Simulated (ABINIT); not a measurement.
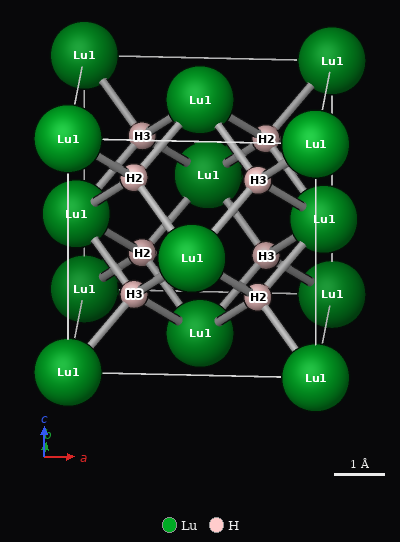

Fig. 1: The structure as given in the input (ball-and-stick view of the cell 4 times as large as that of the calculation, set on its symmetry axes, seen at an oblique angle; atoms are numbered from 1 in the order of the input). Near neighbours in the crystal (not all of them lie inside the picture): Lu has 8 H at 2.18 Å; H has 4 Lu at 2.18 Å.

# LuH2: phonon calculation (part 1 of 2)

- system: LuH2 (Fm-3m, 3 atoms in the cell)
- method: Kohn-Sham DFT of a periodic cell, PBE, PseudoDojo NC SR PBE v0.4 lanthanides 3+ (4f in core; v0.4.1 standard for the other elements), no spin polarisation (ABINIT 10.8.3)

The structure derives from an entry of the Crystallography Open Database.

## Input file
```
# Datasets
ndtset 2

# Pseudopotentials
pp_dirpath "./"
pseudos "Lu.upf, H.upf"

# Structure
acell 3*1.0
rprim
     0.0000000000     4.7554957926     4.7554957926
     4.7554957926     0.0000000000     4.7554957926
     4.7554957926     4.7554957926     0.0000000000
ntypat 2
znucl 71 1
natom 3
typat 1 2 2
xred
            0.0            0.0            0.0
            3/4            3/4            3/4
            1/4            1/4            1/4

# Plane-wave basis
ecut 870.764360 eV

# k points
ngkpt 4 4 4
nshiftk 4
shiftk
     0.5000000000     0.5000000000     0.5000000000
     0.5000000000     0.0000000000     0.0000000000
     0.0000000000     0.5000000000     0.0000000000
     0.0000000000     0.0000000000     0.5000000000

# Exchange and correlation
ixc 11

# Bands and occupations
nband 15
occopt 3
tsmear 0.00183747

# SCF cycle
nstep 80

# Output
prteig 0
prtebands 0
prtwf 0
prtden 0
prtpot 0

# Dataset 1: ground state
kptopt1 1
tolvrs1 1.0e-15
prtwf1 1
tolwfr1 1.0e-14
nbdbuf1 4
nline1 6

# Dataset 2: response at q = 0 to atomic displacements
rfphon2 1
rfatpol2 1 3
rfdir2 1 1 1
getwfk2 1
kptopt2 2
nqpt2 1
qpt2 0.0 0.0 0.0
tolvrs2 1.0e-8
```

## File mrgddb.in
```
merged_DDB
LuH2
2
runo_DS1_DDB
runo_DS2_DDB
```

## File anaddb.abi
```
ddb_filepath "merged_DDB"
output_file "anaddb.abo"
outdata_prefix "ana"
asr 1
chneut 0
dipdip 0
dieflag 0
enunit 0
eivec 1
nph1l 1
qph1l 0.0 0.0 0.0 1.0
```

Launch command:
```bash
abinit run.abi > log 2>&1
mrgddb < mrgddb.in > mrgddb.log 2>&1
anaddb anaddb.abi > anaddb.log 2>&1
```

## Output
```
.Version 10.8.3 of ABINIT
 DATASET    1 : space group Fm -3 m (#225); Bravais cF (face-center cubic)
================================================================================
 Values of the parameters that define the memory need for DATASET  1.
     intxc =       0    ionmov =       0      iscf =       7    lmnmax =       7
     lnmax =       7     mgfft =      36  mpssoang =       4    mqgrid =    3001
     natom =       3  nloc_mem =       1    nspden =       1   nspinor =       1
    nsppol =       1      nsym =      48    n1xccc =    2501    ntypat =       2
    occopt =       3   xclevel =       2
       mpw =        1874          nfft =       46656          nkpt =          10
================================================================================
================================================================================

 DATASET    2 : space group Fm -3 m (#225); Bravais cF (face-center cubic)
================================================================================
 Values of the parameters that define the memory need for DATASET  2 (RF).
     intxc =       0      iscf =       7    lmnmax =       7     lnmax =       7
     mgfft =      36  mpssoang =       4    mqgrid =    3001     natom =       3
  nloc_mem =       1    nspden =       1   nspinor =       1    nsppol =       1
      nsym =      48    n1xccc =    2501    ntypat =       2    occopt =       3
   xclevel =       2
      nfft =       46656          nkpt =         128
================================================================================
================================================================================

--------------------------------------------------------------------------------
------------- Echo of variables that govern the present computation ------------
--------------------------------------------------------------------------------
 -outvars: echo values of preprocessed input variables --------
            acell      1.0000000000E+00  1.0000000000E+00  1.0000000000E+00 Bohr
              amu      1.74967000E+02  1.00794000E+00
             ecut      3.20000000E+01 Hartree
           getwfk1          0
           getwfk2          1
              ixc          11
           jdtset        1    2
                       outvar_i_n : Printing only first  50 k-points.
           kptopt1          1
           kptopt2          2
         kptrlatt        4   -4    4     -4    4    4     -4   -4    4
          kptrlen      3.80439663E+01
            natom           3
            nband1         15
            nband2         15
           nbdbuf1          4
           nbdbuf2          2
           ndtset           2
            ngfft          36      36      36
             nkpt1         10
             nkpt2        128
            nline1          6
            nline2          4
             nqpt1          0
             nqpt2          1
            nstep          80
             nsym          48
           ntypat           2
                       prtocc : prtvol=0, do not print more k-points.
           occopt           3
        optdriver1          0
        optdriver2          1
           prtden           0
        prtebands           0
           prteig           0
            prtwf1          1
            prtwf2          0
           rfphon1          0
           rfphon2          1
            rprim      0.0000000000E+00  4.7554957926E+00  4.7554957926E+00
                       4.7554957926E+00  0.0000000000E+00  4.7554957926E+00
                       4.7554957926E+00  4.7554957926E+00  0.0000000000E+00
           shiftk      5.00000000E-01  5.00000000E-01  5.00000000E-01
          spgroup         225
           tolvrs1     1.00000000E-15
           tolvrs2     1.00000000E-08
           tolwfr1     1.00000000E-14
           tolwfr2     0.00000000E+00
           tsmear      1.83747000E-03 Hartree
            typat      1  2  2
                       outvars : Printing only first  50 k-points.
           xangst      0.0000000000E+00  0.0000000000E+00  0.0000000000E+00
                       3.7747499974E+00  3.7747499974E+00  3.7747499974E+00
                       1.2582499991E+00  1.2582499991E+00  1.2582499991E+00
            xcart      0.0000000000E+00  0.0000000000E+00  0.0000000000E+00
                       7.1332436889E+00  7.1332436889E+00  7.1332436889E+00
                       2.3777478963E+00  2.3777478963E+00  2.3777478963E+00
             xred      0.0000000000E+00  0.0000000000E+00  0.0000000000E+00
                       7.5000000000E-01  7.5000000000E-01  7.5000000000E-01
                       2.5000000000E-01  2.5000000000E-01  2.5000000000E-01
            znucl       71.00000    1.00000

================================================================================

 chkinp: Checking input parameters for consistency, jdtset=   1.

 chkinp: Checking input parameters for consistency, jdtset=   2.

================================================================================
== DATASET  1 ==================================================================

--- !DatasetInfo
iteration_state: {dtset: 1, }
dimensions: {natom: 3, nkpt: 10, mband: 15, nsppol: 1, nspinor: 1, nspden: 1, mpw: 1874, }
cutoff_energies: {ecut:  32.0, pawecutdg:  -1.0, }
electrons: {nelect:   1.30000000E+01, charge:   0.00000000E+00, occopt:   3.00000000E+00, tsmear:   1.83747000E-03, }
meta: {optdriver: 0, ionmov: 0, optcell: 0, iscf: 7, paral_kgb: 0, }
...

 Exchange-correlation functional for the present dataset will be:
  GGA: Perdew-Burke-Ernzerhof functional - ixc=11
  J.P.Perdew, K.Burke, M.Ernzerhof, PRL 77, 3865 (1996)

 Real(R)+Recip(G) space primitive vectors, cartesian coordinates (Bohr,Bohr^-1):
 R(1)=  0.0000000  4.7554958  4.7554958  G(1)= -0.1051415  0.1051415  0.1051415
 R(2)=  4.7554958  0.0000000  4.7554958  G(2)=  0.1051415 -0.1051415  0.1051415
 R(3)=  4.7554958  4.7554958  0.0000000  G(3)=  0.1051415  0.1051415 -0.1051415
 Unit cell volume ucvol=  2.1508860E+02 bohr^3
 Angles (23,13,12)=  6.00000000E+01  6.00000000E+01  6.00000000E+01 degrees

 getcut: wavevector=  0.0000  0.0000  0.0000  ngfft=  36  36  36
         ecut(hartree)=     32.000   => boxcut(ratio)=   2.10209

--- Pseudopotential description ------------------------------------------------
- pspini: atom type   1  psp file is ./Lu.upf
  71.00000  11.00000  180302                  znucl, zion, pspdat
12 -101130 3 -1 2032                          pspcod,pspxc,lmax,lloc,mmax
     nproj     2     2     2     1

- pspini: atom type   2  psp file is ./H.upf
   1.00000   1.00000  171031                  znucl, zion, pspdat
12 -101130 1 -1 1166                          pspcod,pspxc,lmax,lloc,mmax
     nproj     2     1     0     0

   3.60762711E+02                                ecore*ucvol(ha*bohr**3)
--------------------------------------------------------------------------------

================================================================================

--- !BeginCycle
iteration_state: {dtset: 1, }
solver: {iscf: 7, nstep: 80, nline: 6, wfoptalg: 0, }
tolerances: {tolwfr: 1.00E-14, tolvrs: 1.00E-15, }
...

     iter   Etot(hartree)      deltaE(h)  residm     vres2
 ETOT  1  -48.522390320935    -4.852E+01 2.088E-02 8.047E+01
 ETOT  2  -48.546212004790    -2.382E-02 7.567E-07 1.800E+00
 ETOT  3  -48.546499588705    -2.876E-04 1.468E-05 1.920E-02
 ETOT  4  -48.546500964542    -1.376E-06 8.280E-08 1.200E-03
 ETOT  5  -48.546501048261    -8.372E-08 1.072E-08 5.271E-06
 ETOT  6  -48.546501048671    -4.097E-10 4.709E-11 3.243E-08
 ETOT  7  -48.546501048673    -2.323E-12 1.474E-13 1.330E-10
 ETOT  8  -48.546501048674    -1.108E-12 8.037E-15 7.100E-13
 ETOT  9  -48.546501048674     5.826E-13 8.017E-15 9.333E-15
 ETOT 10  -48.546501048673     1.066E-13 8.038E-15 1.255E-16

 At SCF step   10  max residual=  8.04E-15 < tolwfr=  1.00E-14 AND vres2   =  1.25E-16 < tolvrs=  1.00E-15 =>converged.

 Cartesian components of stress tensor (hartree/bohr^3)
  sigma(1 1)=  5.23777738E-05  sigma(3 2)=  0.00000000E+00
  sigma(2 2)=  5.23777738E-05  sigma(3 1)=  0.00000000E+00
  sigma(3 3)=  5.23777738E-05  sigma(2 1)=  0.00000000E+00

--- !ResultsGS
iteration_state: {dtset: 1, }
comment   : Summary of ground state results
lattice_vectors:
- [  0.0000000,   4.7554958,   4.7554958, ]
- [  4.7554958,   0.0000000,   4.7554958, ]
- [  4.7554958,   4.7554958,   0.0000000, ]
lattice_lengths: [   6.72529,    6.72529,    6.72529, ]
lattice_angles: [ 60.000,  60.000,  60.000, ] # degrees, (23, 13, 12)
lattice_volume:   2.1508860E+02
convergence: {deltae:  1.066E-13, res2:  1.255E-16, residm:  8.038E-15, diffor: null, }
etotal    :  -4.85465010E+01
entropy   :   0.00000000E+00
fermie    :   2.42028222E-01
cartesian_stress_tensor: # hartree/bohr^3
- [  5.23777738E-05,   0.00000000E+00,   0.00000000E+00, ]
- [  0.00000000E+00,   5.23777738E-05,   0.00000000E+00, ]
- [  0.00000000E+00,   0.00000000E+00,   5.23777738E-05, ]
pressure_GPa:  -1.5410E+00
xred      :
- [  0.0000E+00,   0.0000E+00,   0.0000E+00, Lu]
- [  7.5000E-01,   7.5000E-01,   7.5000E-01,  H]
- [  2.5000E-01,   2.5000E-01,   2.5000E-01,  H]
cartesian_forces: # hartree/bohr
- [ -0.00000000E+00,  -0.00000000E+00,  -0.00000000E+00, ]
- [ -0.00000000E+00,  -0.00000000E+00,  -0.00000000E+00, ]
- [ -0.00000000E+00,  -0.00000000E+00,  -0.00000000E+00, ]
force_length_stats: {min:   0.00000000E+00, max:   0.00000000E+00, mean:   0.00000000E+00, }
...

 Integrated electronic density in atomic spheres:
 ------------------------------------------------
 Atom  Sphere_radius  Integrated_density
    1        2.00000          7.72456630
    2        2.00000          1.46524985
    3        2.00000          1.46524985
================================================================================

 ----iterations are completed or convergence reached----

 Mean square residual over all n,k,spin=   20.887E-16; max=  80.378E-16
 reduced coordinates (array xred) for    3 atoms
       0.000000000000      0.000000000000      0.000000000000
       0.750000000000      0.750000000000      0.750000000000
       0.250000000000      0.250000000000      0.250000000000
 rms dE/dt=  0.0000E+00; max dE/dt=  0.0000E+00; dE/dt below (all hartree)
    1       0.000000000000      0.000000000000      0.000000000000
    2       0.000000000000      0.000000000000      0.000000000000
    3       0.000000000000      0.000000000000      0.000000000000

 cartesian coordinates (angstrom) at end:
    1      0.00000000000000     0.00000000000000     0.00000000000000
    2      3.77474999742269     3.77474999742269     3.77474999742269
    3      1.25824999914090     1.25824999914090     1.25824999914090
```

Run time: the PBE phonon run behind this took 69 s of wall time on one thread of Arm Neoverse V2. The host was shared with other jobs.
